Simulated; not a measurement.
# TiAl$_{2}$: single-point calculation

The run: single-point calculation of TiAl$_{2}$ (12 atoms in the cell). Method and program: DFT r2SCAN, scalar-relativistic, plane waves, PAW; levels and slopes on a dense k mesh at the converged density, no spin polarisation.

The structure derives from a Materials Project entry. Figures and captions count atoms from 1; the log counts them from 0 in places.

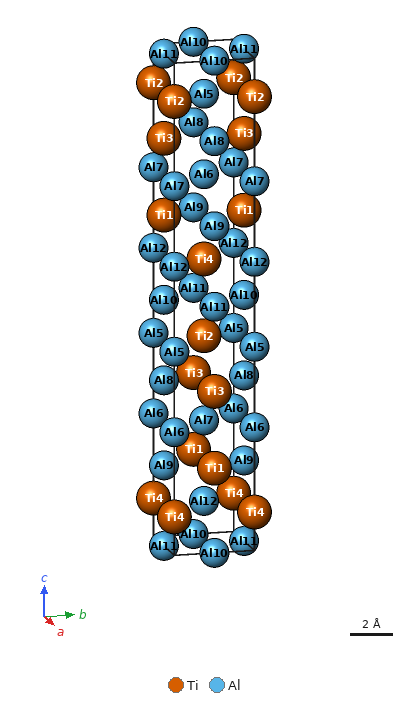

Figure 1. The input geometry (spheres-only view of the cell 2 times as large as that of the calculation, set on its symmetry axes, seen slightly off an axis; atoms are numbered from 1 in the order of the input).

Results in brief:

- outcome: converged
- space group (tolerance 0.01 Å): I4₁/amd (141)
- electrons treated: 72
- free energy: −14346.4866 eV
- Fermi energy: 10.537 eV
- pressure: 0.10 GPa
- largest force (length of the vector): 0.018 eV/Å
- hardware: 4 threads of Intel Xeon @ 2.50GHz (Skylake/Cascade Lake), 32 GiB of memory available, shared host
- wall time: 3.1 min (CPU time 12 min)
- peak memory: 3.2 GiB

Input:
```yaml
crystal:
  lattice:
    - [-1.97435484, 1.97435484, 12.07651606]
    - [1.97435484, -1.97435484, 12.07651606]
    - [1.97435484, 1.97435484, -12.07651606]
  atoms:
    - { symbol: Ti, position: [0.67200248, 0.17200248, 0.5] }
    - { symbol: Ti, position: [0.92200248, 0.92200248, 0.0] }
    - { symbol: Ti, position: [0.82799752, 0.32799752, 0.5] }
    - { symbol: Ti, position: [0.07799752, 0.07799752, 0.0] }
    - { symbol: Al, position: [0.41361949, 0.41361949, 0.0] }
    - { symbol: Al, position: [0.25003366, 0.25003366, 0.0] }
    - { symbol: Al, position: [0.74996634, 0.74996634, 0.0] }
    - { symbol: Al, position: [0.33638051, 0.83638051, 0.5] }
    - { symbol: Al, position: [0.16361949, 0.66361949, 0.5] }
    - { symbol: Al, position: [0.49996634, 0.99996634, 0.5] }
    - { symbol: Al, position: [3.366e-05, 0.50003366, 0.5] }
    - { symbol: Al, position: [0.58638051, 0.58638051, 0.0] }
basis:
  ecutwfc: 500
kpoints:
  mp_grid: { grid: [14, 14, 14] }
hamiltonian:
  xc: r2scan
scf:
  occupations: { method: gaussian, width: 0.05 }
output:
  forces: true
  eigenvalues: true
  eigenstates:
    nscf_kmesh: { grid: [20, 20, 20] }
    top_band: c6
    de_dk: true
    localisation: true
  stress: true
checkpoint:
  write: ck
  compress: false
  write_wavefunctions: false
  write_every: 100000
```

Launched with:
```bash
dft run input.yaml --threads 4 --pin off --max-ram 9216MiB --backend cpu --events-out ev --progress --plain --runs-dir out
```

Output:
```
basis.fft_grid_basis auto: the FFT boxes are laid along the combinations [[1, 0, 1], [0, 1, 1], [0, 0, 1]] of the cell's own vectors, 3.949, 3.949 and 12.395 Å long. The dense box has 30×30×96 points. Along the cell's own vectors, as sized, it would have 96×96×96, 10.24 times as many. Of the 16 symmetry operations that the crystal satisfies within crystal.symmetry.tolerance (time reversal apart; of a slab, those that keep its plane) the dense box along the cell's own vectors carries 16, and the one as laid loses 14 of those. basis.fft_grid_basis: typed keeps the cell's own vectors: state it where this run's energies or levels are differenced outside the engine with another run's, or held beside a run that keeps those vectors.
Engine: dft, x86_64-unknown-linux-gnu
Pseudopotentials: kind: paw
Pseudopotential: Ti, paw, valence charge 12, recommended cutoff 500 eV (meta_gga), Ti.paw
Pseudopotential: Al, paw, valence charge 3, recommended cutoff 500 eV (meta_gga), Al.paw
Functional definition: r2SCAN
  parameter k0 = 0.174
  parameter k1 = 0.065
  parameter a1 = 4.9479
  exchange = r2scan_x(k0 = k0, k1 = k1, a1 = a1)
  correlation = r2scan_c
Crystal: 12 atoms, lattice volume = 188.301 Å³
Basis set: ecut = 500 eV, 4773 PW (Γ), FFT grids on a1+a3, a2+a3, a3, exchange–correlation on 120×120×384 points (64 copies of the dense FFT grid, shifted against one another)
Bands: 48, of which v1, the nominal top of the filled ones, is band 36 counted from 1 (35 counted from 0)
Symmetry: 16 space group operations
Space group: I41/amd (ITA 141), of the structure as read, at distance tolerance 5.7e-5 Å
k-points: 244 of 2744
Non-local potential: Ti, projectors of the file, l = 0: 3, l = 1: 2, l = 2: 3, l = 3: 1
Non-local potential: Al, projectors of the file, l = 0: 2, l = 1: 2, l = 2: 1
PAW form: soft (Blöchl's): semilocal exchange-correlation on the pseudo side does not see the compensation charge
PAW frozen core: Ti, regenerated for the run's functional (the file was generated under x = pbe(κ = 0.804, μ = 0.2195149727645171), c = pbe(β = 0.06672455060314922))
PAW frozen core: Al, regenerated for the run's functional (the file was generated under x = pbe(κ = 0.804, μ = 0.2195149727645171), c = pbe(β = 0.06672455060314922))
PAW one-centre angular grid: Ti, 590 points (default); XC on 160 Gauss nodes
PAW one-centre angular grid: Al, 302 points (default); XC on 160 Gauss nodes
Initial density: superposition of atomic densities (neutral atoms: chi_scale 0, normalization atom), corrected by the library's trained network
Initial wavefunctions: pseudopotential atomic-orbital guess
Functional: x = r2scan, c = r2scan; τ floored in thin density (d = 2e-4 eV/Å³)
SCF iter   1: F=—  HF=-14346.336626 eV  |F-HF|=—  |Δ(HF+E_count)|=         —  Δρ=1.13e-2  dr2=2.68e-1  dr2_τ=9.37e-2  ethr=1.77e-3  ⟨swp⟩=7.8  Hψ=55557  notcnv=0  defer=60
preconditioner: auto → Kerker (q_TF=auto, 2.324 Å⁻¹)  [metal: Δε(μ)=0.002 eV  Ē_g=5.224 eV  σ=0.050 eV  W_gap=0.02  n_scr=44 (ndim 8)  ℏωp=17.1 eV  f_vac=0.000  D(μ)=3.97/eV (n_scr^D=22)]
SCF iter   2: F=—  HF=-14346.486071 eV  |F-HF|=—  |Δ(HF+E_count)|=   1.49e-1  Δρ=3.38e-3  dr2=2.55e-2  dr2_τ=5.58e-3  ethr=3.72e-4  ⟨swp⟩=3.0  Hψ=24592  notcnv=0  defer=1285
SCF iter   3: F=—  HF=-14346.486376 eV  |F-HF|=—  |Δ(HF+E_count)|=   3.05e-4  Δρ=2.01e-3  dr2=7.51e-3  dr2_τ=2.42e-4  ethr=3.54e-5  ⟨swp⟩=2.0  Hψ=14136  notcnv=0  defer=1285
SCF iter   4: F=—  HF=-14346.486557 eV  |F-HF|=—  |Δ(HF+E_count)|=   1.80e-4  Δρ=2.39e-4  dr2=9.82e-5  dr2_τ=5.08e-6  ethr=1.04e-5  ⟨swp⟩=2.4  Hψ=16156  notcnv=0  defer=1285
SCF iter   5: F=—  HF=-14346.486561 eV  |F-HF|=—  |Δ(HF+E_count)|=   4.66e-6  Δρ=5.47e-5  dr2=6.40e-6  dr2_τ=2.99e-7  ethr=1.36e-7  ⟨swp⟩=2.7  Hψ=17633  notcnv=0  defer=1285
SCF iter   6: F=—  HF=-14346.486573 eV  |F-HF|=—  |Δ(HF+E_count)|=   1.18e-5  Δρ=1.04e-5  dr2=2.34e-7  dr2_τ=1.19e-8  ethr=8.90e-9  ⟨swp⟩=2.1  Hψ=15599  notcnv=0  defer=1285
SCF iter   7: F=—  HF=-14346.486573 eV  |F-HF|=—  |Δ(HF+E_count)|=   4.86e-8  Δρ=2.85e-6  dr2=1.82e-8  dr2_τ=7.33e-10  ethr=3.25e-10  ⟨swp⟩=2.0  Hψ=15342  notcnv=0  defer=1285
SCF iter   8: F=—  HF=-14346.486573 eV  |F-HF|=—  |Δ(HF+E_count)|=   1.24e-8  Δρ=9.50e-7  dr2=1.96e-9  dr2_τ=5.49e-11  ethr=2.53e-11  ⟨swp⟩=2.0  Hψ=18008  notcnv=0  defer=1285
SCF iter   9: F=—  HF=-14346.486573 eV  |F-HF|=—  |Δ(HF+E_count)|=   2.93e-9  Δρ=4.07e-7  dr2=4.58e-10  dr2_τ=7.98e-12  ethr=2.73e-12  ⟨swp⟩=2.0  Hψ=15346  notcnv=0  defer=1285
SCF iter  10: F=—  HF=-14346.486573 eV  |F-HF|=—  |Δ(HF+E_count)|=  4.37e-10  Δρ=9.04e-8  dr2=2.15e-11  dr2_τ=1.11e-12  ethr=1.00e-12  ⟨swp⟩=2.0  Hψ=15331  notcnv=0  defer=1285
SCF iter  11: F=-14346.486573 eV  HF=-14346.486573 eV  |F-HF|=1.82e-12  |Δ(HF+E_count)|=  7.28e-12  Δρ=2.89e-8  dr2=2.02e-12  dr2_τ=4.86e-14  ethr=1.00e-12  ⟨swp⟩=11.9  Hψ=52011  notcnv=0
SCF 1 converged in 11 iterations: F = -14346.486573 eV  dr2 = 2.02e-12
  greatest PAW one-centre occupation: 1.001 electrons in one spin orbital (limit 2), on the Ti atom at site 3 (counted from 0), in its partial waves of l = 1
```

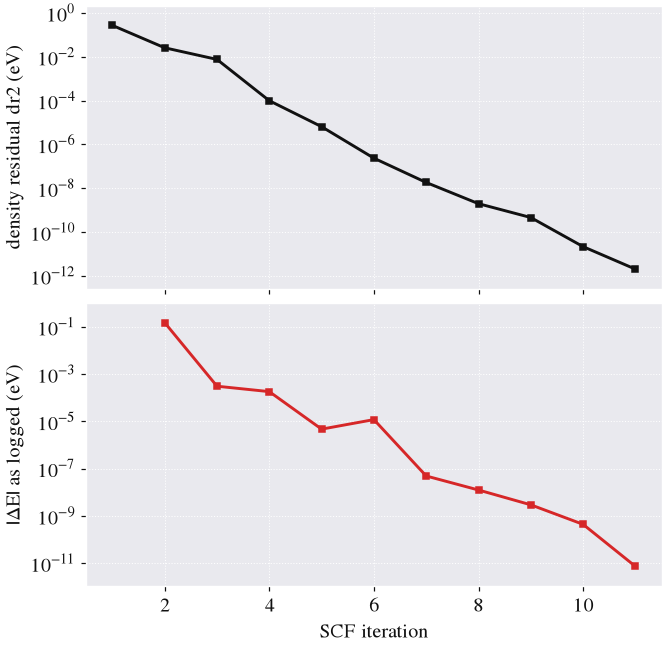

Figure 2. Convergence of the self-consistent field: density residual dr2 and size of the energy change against the SCF iteration. The residual falls at every step.

```
NSCF: frozen V_eff on 641 k-points
SCF converged after 11 iterations
Free energy (F): -14346.486573 eV
Harris-Foulkes:  -14346.486573 eV  (|F-HF|=1.82e-12)
Internal energy: -14346.481744 eV  (E = F + TS)
E sigma→0 (E₀):  -14346.484158 eV
Entropy (-TS):   -0.004829 eV (-0.402 meV/atom)
Fermi energy:    10.536922 eV
--- Per-component energies (eV) ---
  E_band       = -689.093014
  E_kinetic    = 1285.914153
  E_local      = -4634.756762  (includes V_loc(G=0)·N_el)
  E_nonlocal   = 111.481037
  E_hartree    = 2020.960497
  E_xc         = -670.816364
  E_vxc        = -787.090058  (∫ρ·V_xc dr)
  E_paw        = -8015.767660  (= ΣΔE_a)
  E_vpaw       = -752.657998  (= ΣTr[D̂ρ^β])
  E_aug_tail   = 0.000375  (compensation charges beyond the density's cutoff)
  E_vtau       = 46.095356  (kinetic-family band-sum trace: ∫τ·v_τ [+ j·A + Jᵃ·Aᵃ] dr)
  E_ewald      = -4442.002327
  E_core_change = -1.494693  (= ΣΔE_core)
  E_smearing   = -0.004829  (= −TS)
  E_closure    = 0.000000  (closes the sum)
  Σ components = -14346.486573   (vs F -14346.486573, Δ=0.00e0)
--- Forces (eV/Å), atoms counted from 1 ---
  atom   1  Ti     0.00000000     0.00000000     0.00219185
  atom   2  Ti    -0.00000000     0.00000000     0.00219185
  atom   3  Ti    -0.00000000    -0.00000000    -0.00219185
  atom   4  Ti     0.00000000    -0.00000000    -0.00219185
  atom   5  Al     0.00000000     0.00000000     0.01765608
  atom   6  Al     0.00000000     0.00000000    -0.00854178
  atom   7  Al     0.00000000    -0.00000000     0.00854178
  atom   8  Al    -0.00000000     0.00000000    -0.01765608
  atom   9  Al    -0.00000000     0.00000000     0.01765608
  atom  10  Al     0.00000000    -0.00000000     0.00854178
  atom  11  Al     0.00000000     0.00000000    -0.00854178
  atom  12  Al    -0.00000000    -0.00000000    -0.01765608
  max |Σ_I F_I| component: 1.73e-17 eV/Å
--- Stress (GPa, compression-positive) ---
        0.120901       0.000000      -0.000000
        0.000000       0.120901       0.000000
        0.000000       0.000000       0.050119
  P = ⅓ Tr σ = 0.0973 GPa (0.973 kbar)
--- Band table (eV; the first three rows and the last of 244) ---
  k-point 0: bands = ["-48.6255", "-48.6245", "-48.5968", "-48.5959", "-23.9207", "-23.9207", "-23.8915", "-23.8886", "-23.8886", "-23.8729", "-23.8699", "-23.8699", "-23.7695", "-23.7695", "-23.7483", "-23.7293", "-0.2227", "0.4763", "1.4620", "4.0586", "4.1225", "7.4758", "7.9726", "8.0843", "8.4231", "8.4231", "8.5552", "8.5552", "8.7657", "8.8366", "8.9096", "9.7295", "9.7295", "9.7702", "9.7702", "10.0079", "10.7279", "10.8795", "11.1587", "11.1587", "11.5304", "11.5637", "11.7135", "11.7135", "11.7318", "12.1351", "12.3530", "13.7252"]
  k-point 1: bands = ["-48.6250", "-48.6241", "-48.5971", "-48.5962", "-23.9213", "-23.9213", "-23.8917", "-23.8899", "-23.8899", "-23.8738", "-23.8720", "-23.8717", "-23.7694", "-23.7689", "-23.7474", "-23.7289", "-0.1169", "0.5743", "1.5663", "4.1281", "4.2209", "7.3439", "7.4471", "7.4844", "8.0399", "8.3146", "8.4958", "8.6958", "8.7179", "8.7977", "9.1403", "9.6775", "9.7394", "9.7692", "9.8636", "10.4015", "10.4785", "10.7921", "11.2784", "11.3590", "11.4294", "11.5005", "11.7354", "11.7807", "12.0610", "12.3348", "12.4171", "13.3830"]
  k-point 2: bands = ["-48.6237", "-48.6228", "-48.5979", "-48.5970", "-23.9231", "-23.9231", "-23.8937", "-23.8936", "-23.8926", "-23.8774", "-23.8762", "-23.8762", "-23.7688", "-23.7670", "-23.7454", "-23.7281", "0.1968", "0.8658", "1.8727", "4.3309", "4.5079", "6.6956", "6.7720", "6.8488", "7.2409", "8.1525", "8.2973", "8.4286", "8.5022", "8.5091", "9.1694", "9.5311", "9.5830", "9.7825", "10.1386", "10.4855", "10.7873", "10.8922", "11.3149", "11.4642", "11.4803", "11.6514", "11.9530", "12.1017", "12.3335", "12.4472", "12.5367", "12.9532"]
  k-point 243: bands = ["-48.6250", "-48.6250", "-48.5963", "-48.5963", "-23.9207", "-23.9207", "-23.8886", "-23.8886", "-23.8828", "-23.8828", "-23.8700", "-23.8700", "-23.7695", "-23.7695", "-23.7382", "-23.7382", "0.0261", "0.0261", "2.4046", "2.4046", "6.0350", "6.0350", "8.1855", "8.1855", "8.4829", "8.4829", "8.4888", "8.4888", "8.6554", "8.6554", "9.5935", "9.5935", "9.7284", "9.7284", "9.7713", "9.7713", "10.7949", "10.7949", "11.3392", "11.3392", "11.5089", "11.5089", "11.6398", "11.6398", "11.8841", "11.8841", "13.1871", "13.1871"]
--- Fermi surface from the table of eigenstates, both spin states counted (twice the sheets' area in a run without spin) ---
  How far the three rows differ hints at the mesh's error and does not bound it.
  reading                E - E_F (eV)   area (Å⁻²)  resistivity times mean free path along x, y, z (Ω·m²), under one mean free path over the surface
  by tetrahedra                0.0015       13.713  1.9127e-15  1.9127e-15  3.3337e-15
  by the states' slopes        0.0029       14.767  1.7209e-15  1.7209e-15  3.4854e-15
  on every second point       -0.0065       13.446  2.0418e-15  2.0418e-15  2.9420e-15
```
